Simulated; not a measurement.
## Band-structure calculation, with input and output: Al3Ga

- system: Al3Ga (Pm-3m, 4 atoms in the cell)
- method: DFT r2SCAN, scalar-relativistic, plane waves, PAW, no spin polarisation

The structure was made by a generator, so it may or may not be a known phase. Figures and captions count atoms from 1; the log counts them from 0 in places.

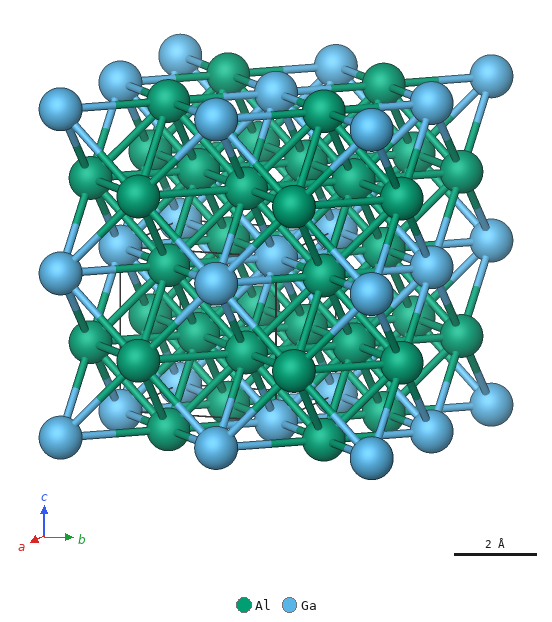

The structure (ball-and-stick view of the cell of the calculation, repeated 2 × 2 × 2, seen slightly off an axis). An atom can appear more than once, as a periodic image. Near neighbours in the periodic cell (some may lie outside the picture): Al has 8 Al at 2.88 Å and 4 Ga at 2.88 Å; Ga has 12 Al at 2.88 Å.

Key numbers:

```json
{"quantity": "outcome", "value": "converged"}
{"quantity": "space group (tolerance 0.01 Å)", "value": "Pm-3m (221)"}
{"quantity": "electrons treated", "value": "22"}
{"quantity": "free energy", "value": "−5411.2351 eV"}
{"quantity": "Fermi energy", "value": "8.655 eV"}
{"quantity": "gap on the k-point mesh", "value": "none (metallic)"}
{"quantity": "pressure", "value": "−3.58 GPa"}
{"quantity": "largest force (length of the vector)", "value": "under 0.001 eV/Å"}
{"quantity": "hardware", "value": "1 thread of Arm Neoverse V2, 24 GiB of memory available, shared host"}
{"quantity": "wall time", "value": "41 s"}
{"quantity": "peak memory", "value": "0.51 GiB"}
```

Input file:
```yaml
crystal:
  lattice:
    - [4.0750369425, 0.0, 0.0]
    - [0.0, 4.0750369425, 0.0]
    - [0.0, 0.0, 4.0750369425]
  atoms:
    - { symbol: Al, position: [0.0, 0.5, 0.5] }
    - { symbol: Al, position: [0.5, 0.5, 0.0] }
    - { symbol: Al, position: [0.5, 0.0, 0.5] }
    - { symbol: Ga, position: [0.0, 0.0, 0.0] }
basis:
  ecutwfc: 500
kpoints:
  mp_grid: { grid: [12, 12, 12] }
  band_path:
    path:
      - [[0.0, 0.0, 0.0], [0.0, 0.5, 0.0], [0.5, 0.5, 0.0], [0.0, 0.0, 0.0], [0.5, 0.5, 0.5], [0.0, 0.5, 0.0]]
      - [[0.5, 0.5, 0.5], [0.5, 0.5, 0.0]]
    npoints: 14
hamiltonian:
  xc: r2scan
scf:
  occupations: { method: gaussian, width: 0.1 }
  n_extra_bands: 10
output:
  forces: true
  stress: true
  eigenvalues: true
  populations: true
  dos: { projected: true, de: 0.02, nscf_kmesh: { grid: [15, 15, 15] } }
  bader: true
  write_density: true
  write_potential: true
  elf: true
  volumetric_format: npy
```

Run as:
```bash
dft run input.yaml --threads 1 --pin off --max-ram 2560MiB --backend cpu --events-out ev --progress --plain --runs-dir out
```

The program's output:
```
scf.n_extra_bands = 10 over 11 filled bands (N_el = 22.0): the run solves 21 bands
Engine: dft, aarch64-unknown-linux-gnu
Pseudopotentials: kind: paw
Pseudopotential: Al, paw, valence charge 3, recommended cutoff 500 eV (meta_gga), Al.paw
Pseudopotential: Ga, paw, valence charge 13, recommended cutoff 500 eV (meta_gga), Ga.paw
Functional definition: r2SCAN
  parameter k0 = 0.174
  parameter k1 = 0.065
  parameter a1 = 4.9479
  exchange = r2scan_x(k0 = k0, k1 = k1, a1 = a1)
  correlation = r2scan_c
Crystal: 4 atoms, lattice volume = 67.670 Å³
Basis set: ecut = 500 eV, 1743 PW (Γ), exchange–correlation on 120×120×120 points (64 copies of the dense FFT grid, shifted against one another)
Bands: 21, of which v1, the nominal top of the filled ones, is band 11 counted from 1 (10 counted from 0)
Symmetry: 48 space group operations
Space group: Pm-3m (ITA 221), of the structure as read, at distance tolerance 4.1e-5 Å
k-points: 84 of 1728
Non-local potential: Al, projectors of the file, l = 0: 2, l = 1: 2, l = 2: 1
Non-local potential: Ga, projectors of the file, l = 0: 2, l = 1: 2, l = 2: 3, l = 3: 1
PAW form: soft (Blöchl's): semilocal exchange-correlation on the pseudo side does not see the compensation charge
PAW frozen core: Al, regenerated for the run's functional (the file was generated under x = pbe(κ = 0.804, μ = 0.2195149727645171), c = pbe(β = 0.06672455060314922))
PAW frozen core: Ga, regenerated for the run's functional (the file was generated under x = pbe(κ = 0.804, μ = 0.2195149727645171), c = pbe(β = 0.06672455060314922))
PAW one-centre angular grid: Al, 302 points (default); XC on 160 Gauss nodes
PAW one-centre angular grid: Ga, 590 points (default); XC on 160 Gauss nodes
Initial density: superposition of atomic densities (neutral atoms: chi_scale 0, normalization atom), corrected by the library's trained network
Initial wavefunctions: pseudopotential atomic-orbital guess
Functional: x = r2scan, c = r2scan; τ floored in thin density (d = 2e-4 eV/Å³)
SCF iter   1: F=—  HF=-5411.214699 eV  |F-HF|=—  |Δ(HF+E_count)|=         —  Δρ=8.02e-3  dr2=3.54e-2  dr2_τ=1.13e-2  ethr=1.77e-3  ⟨swp⟩=5.7  Hψ=9588  notcnv=0  defer=47
preconditioner: auto → Kerker (q_TF=auto, 2.262 Å⁻¹)  [metal: Δε(μ)=0.014 eV  Ē_g=15.428 eV  σ=0.100 eV  W_gap=0.08  n_scr=18 (ndim 8)  ℏωp=21.2 eV  f_vac=0.000  D(μ)=2.12/eV (n_scr^D=18)]
SCF iter   2: F=—  HF=-5411.237693 eV  |F-HF|=—  |Δ(HF+E_count)|=   2.30e-2  Δρ=3.51e-3  dr2=8.96e-3  dr2_τ=5.38e-5  ethr=1.61e-4  ⟨swp⟩=2.0  Hψ=3955  notcnv=0  defer=245
SCF iter   3: F=—  HF=-5411.236139 eV  |F-HF|=—  |Δ(HF+E_count)|=   1.55e-3  Δρ=2.57e-3  dr2=4.39e-3  dr2_τ=1.71e-5  ethr=4.07e-5  ⟨swp⟩=2.1  Hψ=1838  notcnv=0  defer=245
SCF iter   4: F=—  HF=-5411.235029 eV  |F-HF|=—  |Δ(HF+E_count)|=   1.11e-3  Δρ=3.99e-4  dr2=8.31e-5  dr2_τ=1.11e-6  ethr=1.99e-5  ⟨swp⟩=2.3  Hψ=2023  notcnv=0  defer=245
SCF iter   5: F=—  HF=-5411.235090 eV  |F-HF|=—  |Δ(HF+E_count)|=   6.12e-5  Δρ=1.21e-4  dr2=1.12e-5  dr2_τ=8.38e-8  ethr=3.78e-7  ⟨swp⟩=2.0  Hψ=2031  notcnv=0  defer=245
SCF iter   6: F=—  HF=-5411.235093 eV  |F-HF|=—  |Δ(HF+E_count)|=   2.63e-6  Δρ=3.22e-5  dr2=8.68e-7  dr2_τ=1.76e-9  ethr=5.10e-8  ⟨swp⟩=2.5  Hψ=2029  notcnv=0  defer=245
SCF iter   7: F=-5411.235093 eV  HF=-5411.235093 eV  |F-HF|=4.45e-8  |Δ(HF+E_count)|=   8.54e-7  Δρ=7.06e-6  dr2=3.43e-8  dr2_τ=1.01e-10  ethr=4.55e-10  ⟨swp⟩=10.3  Hψ=11933  notcnv=0
SCF 1 converged in 7 iterations: F = -5411.235093 eV  dr2 = 3.43e-8
  greatest PAW one-centre occupation: 0.993 electrons in one spin orbital (limit 2), on the Ga atom at site 3 (counted from 0), in its partial waves of l = 2
NSCF: frozen V_eff on 86 k-points
NSCF: frozen V_eff on 120 k-points
SCF converged after 7 iterations
Free energy (F): -5411.235093 eV
Harris-Foulkes:  -5411.235093 eV  (|F-HF|=4.45e-8)
Internal energy: -5411.225315 eV  (E = F + TS)
E sigma→0 (E₀):  -5411.230204 eV
Entropy (-TS):   -0.009778 eV (-2.445 meV/atom)
Fermi energy:    8.654636 eV
--- Per-component energies (eV) ---
  E_band       = -21.790228
  E_kinetic    = 182.390101
  E_local      = -2268.896617  (includes V_loc(G=0)·N_el)
  E_nonlocal   = 453.971034
  E_hartree    = 1093.982310
  E_xc         = -171.952008
  E_vxc        = -152.769116  (∫ρ·V_xc dr)
  E_paw        = -3420.933250  (= ΣΔE_a)
  E_vpaw       = -431.575726  (= ΣTr[D̂ρ^β])
  E_aug_tail   = -0.000047  (compensation charges beyond the density's cutoff)
  E_vtau       = 7.126324  (kinetic-family band-sum trace: ∫τ·v_τ [+ j·A + Jᵃ·Aᵃ] dr)
  E_ewald      = -1278.953445
  E_core_change = -0.833394  (= ΣΔE_core)
  E_smearing   = -0.009778  (= −TS)
  E_closure    = -0.000000  (closes the sum)
  Σ components = -5411.235093   (vs F -5411.235093, Δ=0.00e0)
--- Forces (eV/Å), atoms counted from 1 ---
  atom   1  Al     0.00000000     0.00000000    -0.00000000
  atom   2  Al     0.00000000    -0.00000000    -0.00000000
  atom   3  Al     0.00000000    -0.00000000     0.00000000
  atom   4  Ga    -0.00000000    -0.00000000     0.00000000
  max |Σ_I F_I| component: 4.44e-31 eV/Å
--- Stress (GPa, compression-positive) ---
       -3.577278       0.000000       0.000000
        0.000000      -3.577278       0.000000
        0.000000       0.000000      -3.577278
  P = ⅓ Tr σ = -3.5773 GPa (-35.773 kbar)
--- Band table (eV; the first three rows and the last of 84) ---
  k-point 0: bands = ["-6.8271", "-6.8271", "-6.8050", "-6.8050", "-6.8050", "-3.3520", "5.4378", "5.4378", "5.4378", "5.9867", "7.4383", "7.4383", "14.2838", "14.2838", "14.2838", "14.4983", "14.4983", "14.4983", "14.7707", "14.7707", "14.7707"]
  k-point 1: bands = ["-6.8268", "-6.8252", "-6.8058", "-6.8058", "-6.8049", "-3.2860", "4.4651", "5.5030", "5.5030", "6.3918", "7.5002", "8.1854", "13.1298", "13.1298", "13.7140", "14.1071", "14.4620", "14.4620", "14.8304", "16.1329", "16.1329"]
  k-point 2: bands = ["-6.8262", "-6.8200", "-6.8081", "-6.8081", "-6.8047", "-3.0878", "3.1961", "5.6980", "5.6980", "6.6768", "7.6854", "9.7049", "11.8261", "11.8261", "12.6532", "13.2517", "14.6423", "14.6423", "15.0083", "17.7533", "17.7533"]
  k-point 83: bands = ["-6.8361", "-6.8361", "-6.8361", "-6.7779", "-6.7779", "2.6308", "3.6823", "3.6823", "3.6823", "3.7050", "4.3613", "4.3613", "4.3613", "20.2690", "20.2690", "20.2690", "20.5533", "20.5533", "20.5533", "20.6245", "20.6245"]
--- Löwdin populations: 4 sites ---
  site symbol       q [e]
     0     Al      2.8318
     1     Al      2.8318
     2     Al      2.8318
     3     Ga     13.3266
  spilling = 0.008094 (of n_electrons = 22.000000)
--- Bader charges: 4 sites ---
  site symbol  charge [e]  shift [e]
     0     Al      0.2512     0.0000
     1     Al      0.2512     0.0000
     2     Al      0.2512     0.0000
     3     Ga     -0.7536     0.0000
  estimated error of the sums over rays = 3.0e-4 e
```

File bader_charges.tsv:
```
# site	symbol	x_ang	y_ang	z_ang	partial_charge_e	electrons	volume_ang3	relative_density_drop	shared_charge_e	partial_wave_shift_e
# quadrature_error_electrons = 3.0e-4
0	Al	0.0000	2.0375	2.0375	0.25121	12.74879	15.78	-	0.25121	0.00000
1	Al	2.0375	2.0375	0.0000	0.25121	12.74879	15.78	-	0.25121	0.00000
2	Al	2.0375	0.0000	2.0375	0.25121	12.74879	15.78	-	0.25121	0.00000
3	Ga	0.0000	0.0000	0.0000	-0.75363	31.75363	20.32	-	-0.75363	0.00001
```

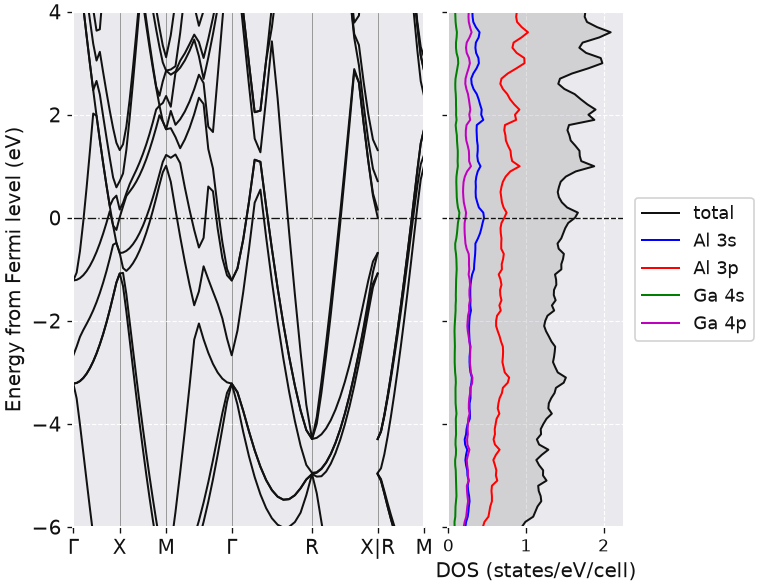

Band structure along Γ–X–M–Γ–R–X|R–M and density of states (projected on Löwdin-orthogonalised atomic shells), with energies from the Fermi level. Bands cross the Fermi level: a metal at this level of theory.

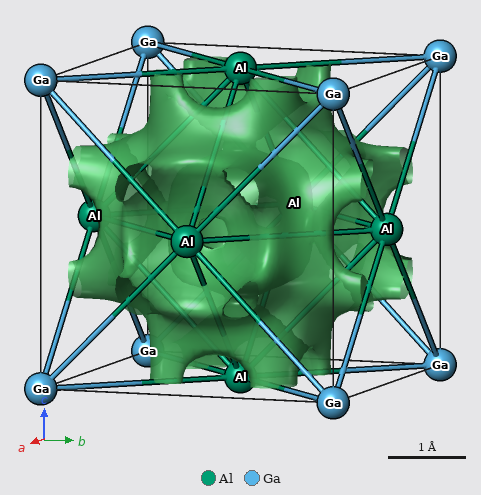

Isosurface of the electron localisation function at 0.55 (green), seen slightly off an axis. Only the valence region is drawn (cores and ρ < 0.01 e/Å³ removed). Sticks mark near contacts. The outline is the cell set on symmetry axes. Values along the shortest contacts: Al–Al (2.88 Å): the ELF peaks at about 0.65 between the atoms. Al–Ga (2.88 Å): the ELF is about 0.50 at the midpoint; no shared electron pair. The fields are those of the smooth PAW valence density.

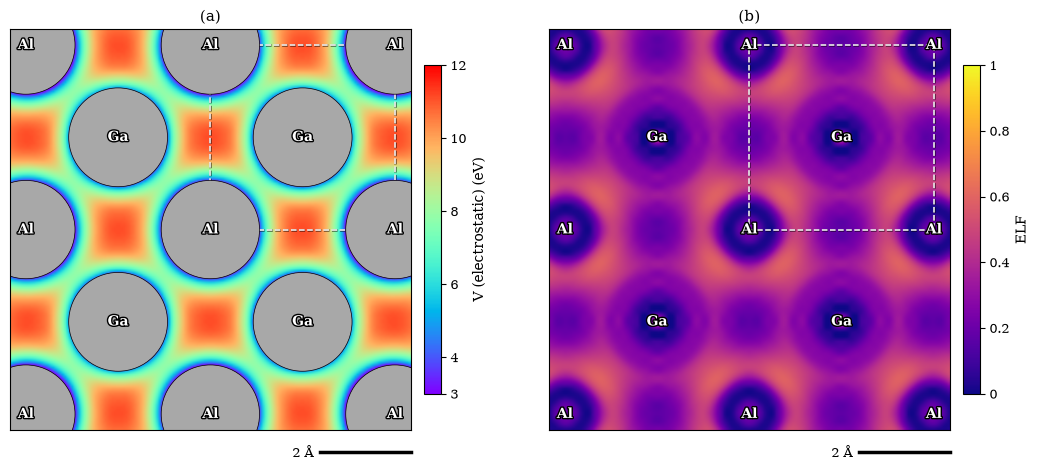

(a) electrostatic potential energy of an electron; (b) electron localisation function on the (001) plane of the conventional cell. Grey discs, where drawn, cover atomic cores. The section cuts through Al and Ga sites. Al–Ga (2.88 Å): the ELF is about 0.50 at the midpoint; no localised pair between them. The strong features right at Ga lie inside the PAW spheres (semicore, d or f shells) and say nothing about bonding. Outside the cores the potential energy rises away from the atoms and is highest about 2.0 Å from the nearest atoms; outside the discs it spans about 8 eV, and its zero is arbitrary.

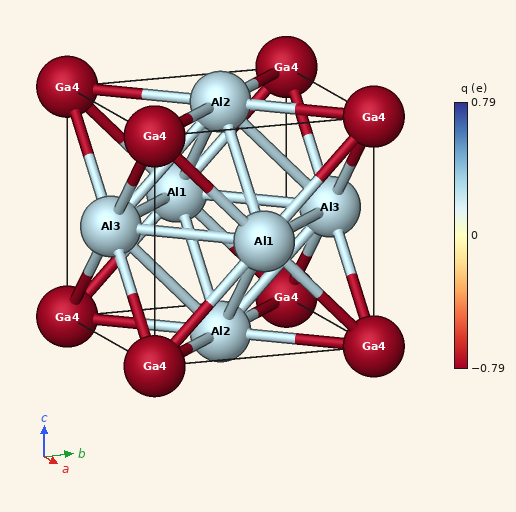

Bader charges, as the colour of each atom (ball-and-stick view of the cell of the calculation, seen slightly off an axis; atoms are numbered from 1 in the order of the input). By element: Al +0.25 and Ga −0.75 e.
